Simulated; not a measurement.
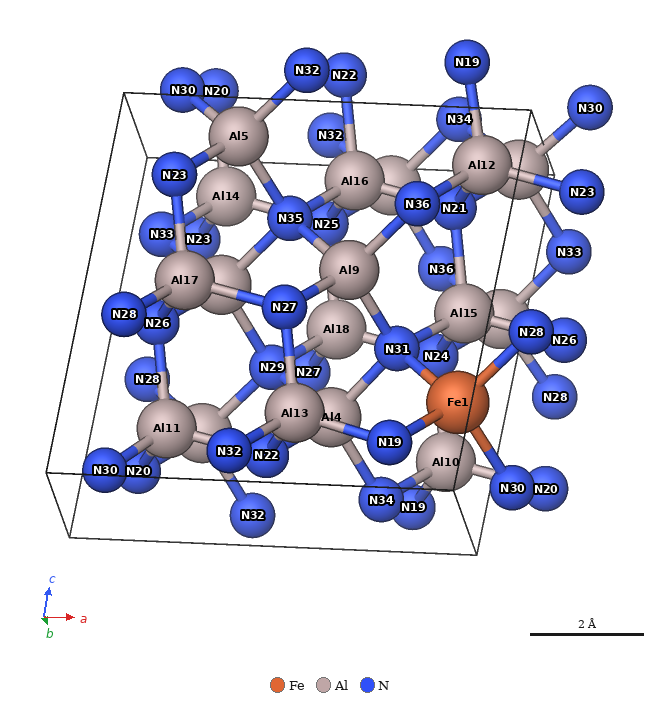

**Figure 1.** The structure (ball-and-stick view of the cell of the calculation, seen at an oblique angle; bonded neighbours outside the cell are drawn too; atoms are numbered from 1 in the order of the input). Near neighbours in the crystal (not all of them lie inside the picture): Fe has 4 N at 1.98 to 1.99 Å; Al has 4 N at 1.84 to 1.91 Å; N has 3 Al at 1.84 to 1.85 Å and 1 Fe at 1.98 to 1.99 Å; N has 4 Al at 1.87 to 1.91 Å.

# Single-point calculation of Al17FeN18 (charge −2) (part 1 of 2)

The run: single-point calculation of Al17FeN18 (defect cell, 36 atoms in the cell, total charge −2). Method and program: DFT, LDA, plane waves, PAW, spin-polarised.

The structure derives from a Materials Project entry. Figures and captions count atoms from 1; the log counts them from 0 in places.

Input file
```yaml
crystal:
  lattice:
    - [0.0, 5.3499220094, -4.9433095519]
    - [4.6331683684, -2.6749610047, -4.9433095519]
    - [-4.6331683684, -2.6749610047, -4.9433095519]
  atoms:
    - { symbol: Fe, position: [0.942335041, 0.2770540276, 0.275777183], spin: 4.0 }
    - { symbol: Al, position: [0.2761877433, 0.9466101894, 0.2787088153] }
    - { symbol: Al, position: [0.9452495627, 0.6109213327, 0.9453193256] }
    - { symbol: Al, position: [0.6118786274, 0.6109203565, 0.2786899218] }
    - { symbol: Al, position: [0.2761864377, 0.2799815393, 0.9453341742] }
    - { symbol: Al, position: [0.9452630374, 0.9466057729, 0.6096336624] }
    - { symbol: Al, position: [0.6126234498, 0.9473756893, 0.9460752775] }
    - { symbol: Al, position: [0.2786307963, 0.6133466108, 0.6120721348] }
    - { symbol: Al, position: [0.6118879058, 0.2799754213, 0.6096330195] }
    - { symbol: Al, position: [0.888216948, 0.8899923731, 0.2216606582] }
    - { symbol: Al, position: [0.2217177528, 0.5564534841, 0.2220167658] }
    - { symbol: Al, position: [0.8882214038, 0.2229465895, 0.8887044139] }
    - { symbol: Al, position: [0.5552589289, 0.2229467425, 0.2216663027] }
    - { symbol: Al, position: [0.2214307362, 0.8906630657, 0.8893887437] }
    - { symbol: Al, position: [0.8885787124, 0.5564503303, 0.5551617498] }
    - { symbol: Al, position: [0.5559313129, 0.5561752887, 0.8893747751] }
    - { symbol: Al, position: [0.2217240699, 0.2232801443, 0.5551715928] }
    - { symbol: Al, position: [0.5559410448, 0.8906582888, 0.5548820709] }
    - { symbol: "N", position: [0.8078355846, 0.1425911397, 0.141288426] }
    - { symbol: "N", position: [0.1502993258, 0.8188413113, 0.1510908517] }
    - { symbol: "N", position: [0.8176373884, 0.4850389399, 0.8175292623] }
    - { symbol: "N", position: [0.4840844836, 0.4850394309, 0.1510788072] }
    - { symbol: "N", position: [0.1503011005, 0.1523635543, 0.8175582324] }
    - { symbol: "N", position: [0.8176453649, 0.8188313271, 0.4837483562] }
    - { symbol: "N", position: [0.484054507, 0.8187985769, 0.8175065472] }
    - { symbol: "N", position: [0.1515291003, 0.4862375235, 0.484968714] }
    - { symbol: "N", position: [0.484103064, 0.152359029, 0.4837517927] }
    - { symbol: "N", position: [0.1029088415, 0.0876517611, 0.4363561513] }
    - { symbol: "N", position: [0.4287521259, 0.7634617439, 0.4276343124] }
    - { symbol: "N", position: [0.1029014969, 0.4376435492, 0.0863727678] }
    - { symbol: "N", position: [0.7529287854, 0.437639406, 0.4363464758] }
    - { symbol: "N", position: [0.4258674949, 0.0959019701, 0.0946246548] }
    - { symbol: "N", position: [0.0941972244, 0.763463533, 0.7621912035] }
    - { symbol: "N", position: [0.7611638923, 0.7606337357, 0.0946043072] }
    - { symbol: "N", position: [0.4287517266, 0.4289007315, 0.7621903905] }
    - { symbol: "N", position: [0.7611777153, 0.0958957854, 0.7593234458] }
  host:
    lattice:
      - [3.0887789123, 0.0, 0.0]
      - [-1.5443894561, 2.6749610047, 0.0]
      - [0.0, 0.0, 4.9433095519]
    atoms:
      - { symbol: Al, position: [0.6666666667, 0.3333333333, 0.4990090971] }
      - { symbol: Al, position: [0.3333333333, 0.6666666667, 0.9990090971] }
      - { symbol: "N", position: [0.6666666667, 0.3333333333, 0.8809909029] }
      - { symbol: "N", position: [0.3333333333, 0.6666666667, 0.3809909029] }
total_charge: -2
basis:
  ecutwfc: 420
  xc_grid: 2
kpoints:
  mp_grid: { grid: [2, 2, 2], shift: [0.5, 0.5, 0.5] }
hamiltonian:
  xc: lda
scf:
  occupations: { method: gaussian, width: 0.01 }
  convergence: { dr2_threshold: 0.0001 }
output:
  forces: true
  eigenvalues: true
magnetization:
  spin_polarized: true
```

Run on 4 threads of Intel Xeon @ 2.70GHz, 189 GiB of memory available, shared host.

Launch command:
```bash
dft run input.yaml --threads 4 --pin off --max-ram 8192MiB --backend cpu --events-out ev --progress --plain --runs-dir out
```

The program's output
```
Warning: the atoms were moved onto the symmetric positions of the space group found under crystal.symmetry.tolerance 1.0e-5 (fractional; no operation is sought that the atoms, as they stand in a round, miss by more than twice it, and no atom is moved by as much as it), and the run uses the moved positions. Before a round's move an operation carried an atom to 8.41e-5 Å from where it should land, the largest such distance. Atom 22 (counting from 0) moved farthest, by 4.20e-5 Å; the longest move in fractions of the cell, of whichever atom, is 0.61 of the tolerance, in 1 round. To run the atoms as typed, lower crystal.symmetry.tolerance until the operations that they miss are no longer found, or set crystal.symmetry.detect: false (a key that needs symmetry detection or time reversal refuses this as the deck is read). The positions used, in the order of the run's atom list: position: [0.9423334376611111, 0.2770540276, 0.27577878633888886]; position: [0.2761880285111111, 0.94660798115, 0.27870860068888886]; position: [0.9452470679111111, 0.6109208446000001, 0.9453216508388889]; position: [0.6118763021611111, 0.6109208446000001, 0.278692416588889]; position: [0.2761870542611112, 0.27997848030000005, 0.9453337143388889]; position: [0.945263252011111, 0.94660798115, 0.6096333771888889]; position: [0.6126266893111112, 0.9473756893, 0.946072037988889]; position: [0.2786287912111111, 0.6133466108, 0.6120741398888889]; position: [0.611888365661111, 0.27997848030000005, 0.609632402938889]; position: [0.8882161287611111, 0.8899923731, 0.22166147743888887]; position: [0.22171707696111115, 0.5564519072, 0.22202041343888887]; position: [0.8882211789111111, 0.222946666, 0.8887043457388889]; position: [0.555258997061111, 0.222946666, 0.2216665275888889]; position: [0.2214337292111111, 0.89066067725, 0.8893875685888889]; position: [0.888575064761111, 0.5564519072, 0.555162425638889]; position: [0.5559303696611111, 0.5561752887, 0.8893757183388888]; position: [0.22172515701111112, 0.2232801443, 0.5551705056888889]; position: [0.555942219911111, 0.89066067725, 0.5548790778888889]; position: [0.8078393309611112, 0.1425911397, 0.1412846796388889]; position: [0.1503011666611111, 0.8188363192, 0.15109078263888887]; position: [0.8176354234611111, 0.4850391854, 0.8175295472888889]; position: [0.4840841986111112, 0.4850391854, 0.15108077213888885]; position: [0.15030377226111105, 0.15236129165, 0.8175533225388889]; position: [0.8176454339611111, 0.8188363192, 0.4837465153388889]; position: [0.48405785276111113, 0.8187985769, 0.8175032014388889]; position: [0.15152623281111113, 0.4862375235, 0.4849715814888889]; position: [0.4841079738611111, 0.15236129165, 0.4837491209388889]; position: [0.10290982206111113, 0.0876517611, 0.4363551707388889]; position: [0.42874899036111114, 0.7634626384500001, 0.4276384427388889]; position: [0.10290131201111108, 0.4376414776, 0.08637345093888887]; position: [0.7529281022611111, 0.4376414776, 0.4363466606888889]; position: [0.4258727960111111, 0.09589887775, 0.09462385938888884]; position: [0.09419309406111107, 0.7634626384500001, 0.7621943390388889]; position: [0.7611614254111111, 0.7606337357, 0.09460677408888897]; position: [0.4287483842111111, 0.4289007315, 0.7621937328888889]; position: [0.7611785107111111, 0.09589887775, 0.7593181446888889]; The lattice was moved too: crystal.lattice keeps the space group found at crystal.symmetry.tolerance 1.0e-5 only nearly: the operation that it misses by the most changes a squared length by the fraction 2.20e-12. The run uses the lattice that is a stretch of the typed one, with no rotation, onto the one that keeps every operation to a double's rounding (on a very oblique basis the stretch itself rounds by more); the deck's lattice vector that moved farthest moved by 2.95e-12 Å. To run the lattice as typed, set crystal.symmetry.detect: false, as for the atoms. crystal.lattice made exact, in Å and degrees: [[1.4726873970905541e-12, 5.349922009397449, -4.9433095519], [4.633168368401472, -2.6749610046974492, -4.9433095519], [-4.633168368402945, -2.6749610047, -4.9433095519]]. Pasted over the deck's crystal.lattice, beside positions in fractional coordinates, it runs the same cell (given as lengths and angles, that cell in the form's own orientation, a rigid turn of the misfit's size from the one run here, for which a checkpoint.post_process_only pass over this run's state can be refused: where this run relaxes nothing, give such a pass this deck's own crystal.lattice, as typed; behind a relaxation, as crystal.lattice, the state's own cell, identity.cell in its checkpoint.json), and a matrix so pasted ends this notice, except on a very skew basis of the lattice, where the rounding of the pasted numbers themselves can read as a misfit: the cell is then moved again, and that move is told again. The lattice as run is in this notice's lattice.as_run_ang field (Run.prep()["deck_notices"] in Python, the deck_notice line of an events file, deck_notices of dft run --dry-run=json, or deck_notices in record.json in the deck's checkpoint.write directory).
Warning: scf.convergence.dr2_threshold = 1e-4 eV is looser than this run's default, which is 1e-7 eV or tighter. The error in the forces grows as the threshold's square root, so leave the key out unless less accurate forces are enough
Engine: dft, x86_64-unknown-linux-gnu
Pseudopotentials: kind: paw
Pseudopotential: Fe, paw, valence charge 16, recommended cutoff 420 eV (normal), Fe.paw
Pseudopotential: Al, paw, valence charge 3, recommended cutoff 420 eV (normal), Al.paw
Pseudopotential: N, paw, valence charge 5, recommended cutoff 420 eV (normal), N.paw
Functional definition: SPW92
  exchange = slater_x
  correlation = pw_c
Crystal: 36 atoms, lattice volume = 367.591 Å³
Basis set: ecut = 420 eV, 7193 PW (Γ), exchange–correlation on 100×100×100 points (8 copies of the dense FFT grid, shifted against one another)
Bands: 118, of which v1, the nominal top of the filled ones, is band 80 counted from 1 (79 counted from 0)
Symmetry: 2 space group operations
Space group: Cm (ITA 8), of the structure as read, at distance tolerance 7.2e-5 Å
Magnetic group: BNS 8.32 (UNI 39), of the structure as read, at distance tolerance 7.2e-5 Å
k-points: 3 of 8 (time reversal used)
Non-local potential: Fe, projectors of the file, l = 0: 3, l = 1: 2, l = 2: 3, l = 3: 1
Non-local potential: Al, projectors of the file, l = 0: 2, l = 1: 2, l = 2: 1
Non-local potential: N, projectors of the file, l = 0: 2, l = 1: 2, l = 2: 1
PAW form: soft (Blöchl's): semilocal exchange-correlation on the pseudo side does not see the compensation charge
PAW frozen core: Fe, regenerated for the run's functional, and the local potential with it (the file was generated under x = pbe(κ = 0.804, μ = 0.2195149727645171), c = pbe(β = 0.06672455060314922))
PAW frozen core: Al, regenerated for the run's functional, and the local potential with it (the file was generated under x = pbe(κ = 0.804, μ = 0.2195149727645171), c = pbe(β = 0.06672455060314922))
PAW frozen core: N, regenerated for the run's functional, and the local potential with it (the file was generated under x = pbe(κ = 0.804, μ = 0.2195149727645171), c = pbe(β = 0.06672455060314922))
PAW one-centre angular grid: Fe, 590 points (default); XC on 64 Gauss nodes
PAW one-centre angular grid: Al, 110 points (default); XC on 64 Gauss nodes
PAW one-centre angular grid: N, 110 points (default); XC on 64 Gauss nodes
Initial density: superposition of atomic densities (chi_scale 0.1, normalization cell, long waves kept (reshape's long-wave potential 0.25 eV rms))
Starting moments: Σ|m| = 4 μB on 1 of 36 sites
Initial wavefunctions: pseudopotential atomic-orbital guess
Functional: x = slater, c = lda
SCF iter   1: F=—  HF=-19918.491082 eV  |F-HF|=—  |Δ(HF+E_count)|=         —  Δρ=7.33e-2 (↑5.95e-2 ↓7.33e-2)  dr2=7.19e1  dr2_m=1.75e0  M=3.000 μB ∫|m|=3.019 μB  β_m=0.30  ethr=3.10e-3  ⟨swp⟩=6.0  Hψ=3065  notcnv=0  defer=67
Mixer restart at iter 1: flushing history
preconditioner: auto → Resta (q_TF=auto, 2.373 Å⁻¹)  ε∞=4.0  [insulator: Δε(μ)=0.241 eV  Ē_g=13.843 eV  σ=0.010 eV  W_gap=1.00  n_scr=92 (ndim 8)  ℏωp=23.8 eV  f_vac=0.000  D(μ)=0.00/eV (n_scr^D=0)  ε∞_Penn≈4.0]
spin=Collinear: Resta preconditioning applied to the charge; magnetization (m = ρ↑ − ρ↓) channel mixes plain (no charge-response kernel on spin).
SCF iter   2: F=—  HF=-19904.400216 eV  |F-HF|=—  |Δ(HF+E_count)|=    1.41e1  Δρ=3.69e-2 (↑3.48e-2 ↓3.69e-2)  dr2=1.76e1  dr2_m=1.14e0  M=3.000 μB ∫|m|=3.055 μB  β_m=0.43  ethr=3.10e-3  ⟨swp⟩=3.0  Hψ=1348  notcnv=0  defer=194
SCF iter   3: F=—  HF=-19899.531475 eV  |F-HF|=—  |Δ(HF+E_count)|=    4.87e0  Δρ=2.10e-2 (↑1.29e-2 ↓2.10e-2)  dr2=2.89e0  dr2_m=2.37e-1  M=3.000 μB ∫|m|=3.042 μB  β_m=0.51  ethr=3.10e-3  ⟨swp⟩=2.3  Hψ=1270  notcnv=0  defer=190
SCF iter   4: F=—  HF=-19899.302944 eV  |F-HF|=—  |Δ(HF+E_count)|=   2.29e-1  Δρ=1.29e-2 (↑1.29e-2 ↓6.97e-3)  dr2=8.17e-1  dr2_m=5.56e-2  M=3.000 μB ∫|m|=3.121 μB  β_m=0.50  ethr=1.82e-3  ⟨swp⟩=2.5  Hψ=1243  notcnv=0  defer=190
SCF iter   5: F=—  HF=-19899.104213 eV  |F-HF|=—  |Δ(HF+E_count)|=   1.99e-1  Δρ=1.46e-3 (↑1.41e-3 ↓1.46e-3)  dr2=2.09e-2  dr2_m=2.54e-4  M=3.000 μB ∫|m|=3.097 μB  β_m=0.74  ethr=5.14e-4  ⟨swp⟩=2.0  Hψ=1331  notcnv=0  defer=190
SCF iter   6: F=—  HF=-19899.110260 eV  |F-HF|=—  |Δ(HF+E_count)|=   6.05e-3  Δρ=1.08e-3 (↑5.41e-4 ↓1.08e-3)  dr2=1.02e-2  dr2_m=5.91e-4  M=3.000 μB ∫|m|=3.110 μB  β_m=0.77  ethr=1.32e-5  ⟨swp⟩=2.8  Hψ=1276  notcnv=0  defer=196
SCF iter   7: F=—  HF=-19899.111002 eV  |F-HF|=—  |Δ(HF+E_count)|=   7.43e-4  Δρ=4.37e-4 (↑2.18e-4 ↓4.37e-4)  dr2=1.37e-3  dr2_m=1.14e-4  M=3.000 μB ∫|m|=3.110 μB  β_m=0.77  ethr=6.42e-6  ⟨swp⟩=2.3  Hψ=956  notcnv=0  defer=196
SCF iter   8: F=—  HF=-19899.110922 eV  |F-HF|=—  |Δ(HF+E_count)|=   8.05e-5  Δρ=1.08e-4 (↑7.74e-5 ↓1.08e-4)  dr2=7.61e-5  dr2_m=8.17e-6  M=3.000 μB ∫|m|=3.110 μB  β_m=0.82  ethr=8.59e-7  ⟨swp⟩=2.0  Hψ=1054  notcnv=0  defer=196
SCF iter   9: F=—  HF=-19899.110930 eV  |F-HF|=—  |Δ(HF+E_count)|=   8.04e-6  Δρ=5.77e-5 (↑5.60e-5 ↓5.77e-5)  dr2=4.37e-5  dr2_m=5.09e-7  M=3.000 μB ∫|m|=3.110 μB  β_m=0.91  ethr=4.79e-8  ⟨swp⟩=2.5  Hψ=1185  notcnv=0  defer=196
SCF iter  10: F=-19899.110925 eV  HF=-19899.110931 eV  |F-HF|=6.26e-6  |Δ(HF+E_count)|=   1.13e-6  Δρ=2.26e-5 (↑2.22e-5 ↓2.26e-5)  dr2=6.92e-6  dr2_m=4.59e-8  M=3.000 μB ∫|m|=3.110 μB  ethr=2.75e-8  ⟨swp⟩=15.5  Hψ=4748  notcnv=0
SCF 1 converged in 10 iterations: F = -19899.110925 eV  dr2 = 6.92e-6
  greatest PAW one-centre occupation: 1.006 electrons in one spin orbital (limit 2), on the Fe atom at site 0 (counted from 0), in its partial waves of l = 1
```

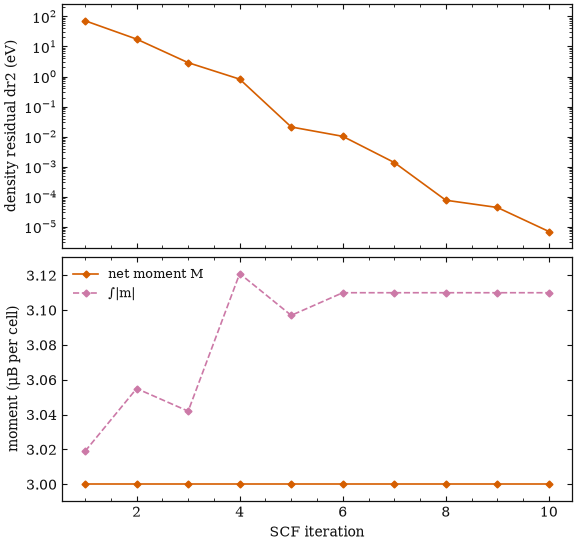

**Figure 2.** Convergence of the self-consistent field: density residual dr2 and magnetic moment against the SCF iteration. The residual falls at every step. The net moment stays at 3.0 μB per cell.

Time and hardware: the run behind this (36 atoms in its input) took 18 s (wall time) on 4 threads of Intel Xeon at 2.7 GHz. The machine was shared, so the time is rough. The program was a development build.
